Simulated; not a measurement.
# Monte Carlo simulation of the spins in VSe₂

VSe₂, trigonal, space group P3̄m1 (No. 164); a = 3.356 Å and c = 6.104 Å. Classical Heisenberg spins (864 of them), simulated by Monte Carlo with exchange couplings computed with PBEsol with a Hubbard term (U − J = 3.2 eV on V, a chosen value on which the result depends).

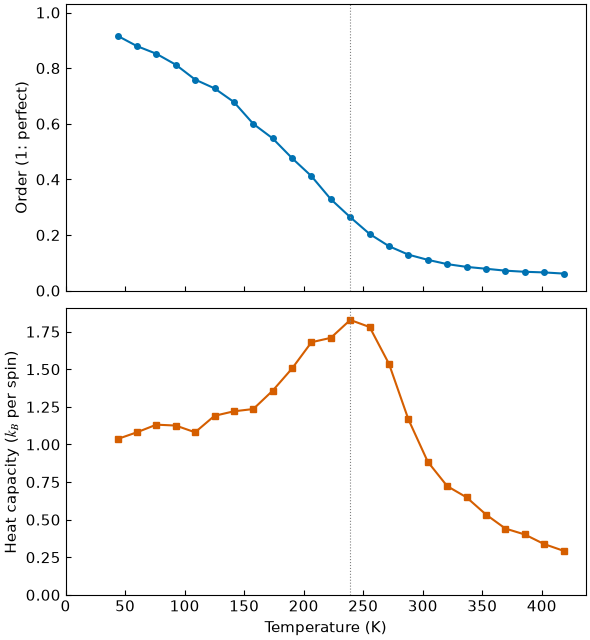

The heat capacity peaks near 239 K, where the antiferromagnetic order breaks down; the grid of temperatures makes this uncertain by some 16 K. Mean-field theory with the same couplings puts the transition at 364 K, about 50 % higher, because it leaves out the fluctuations of neighbouring spins. Couplings and temperature belong to the order that was computed; the real material may order differently. Above the peak a little order remains because the simulated piece of crystal is finite, and the scatter of the points is statistical. Towards low temperature the heat capacity tends to one k_B per spin, not to zero: the spins are classical vectors.

The run (SCF, exchange couplings and bands, from a saved state, PBEsol+U, spin-polarised, VSe2, 6 atoms, k-mesh 10×5×6, cutoff 420 eV) took 49 min on 4 threads of Arm Neoverse V1, shared host. The earlier runs whose files it reads are not counted.
